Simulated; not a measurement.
# As vacancy in KAs: how the atoms around it move

An As vacancy in KAs, a crystal with space group P2₁2₁2₁: charge state −1, in a supercell of 47 atoms. The atoms were relaxed with LDA.

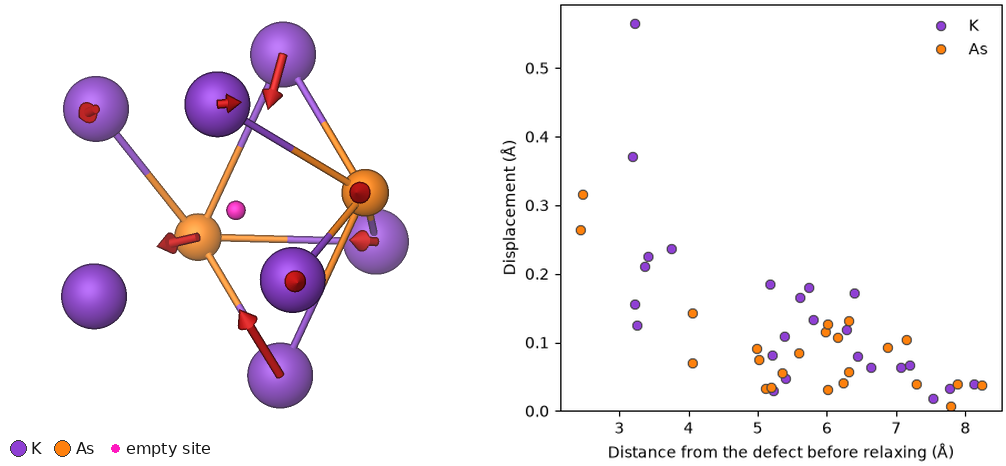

Left: the surroundings of the defect before relaxing, with arrows 3 times as long as the displacements. Right: how far each atom moves.

The nearest neighbours of the empty site are two As. Their distance from it grows from 2.45 to 2.58 Å on average. Most of their motion is sideways. Two K from farther out come as near as that, 2.72–2.82 Å away. The largest displacement is 0.56 Å; beyond 4.5 Å, half the shortest distance between a defect and its periodic image, no atom moves by more than 0.19 Å.

The run (relaxation of atoms, LDA, K24As23, 47 atoms, charge -1, k-mesh 1×1×1, cutoff 420 eV) took 2.3 min on 4 threads of Arm Neoverse V2, shared host.
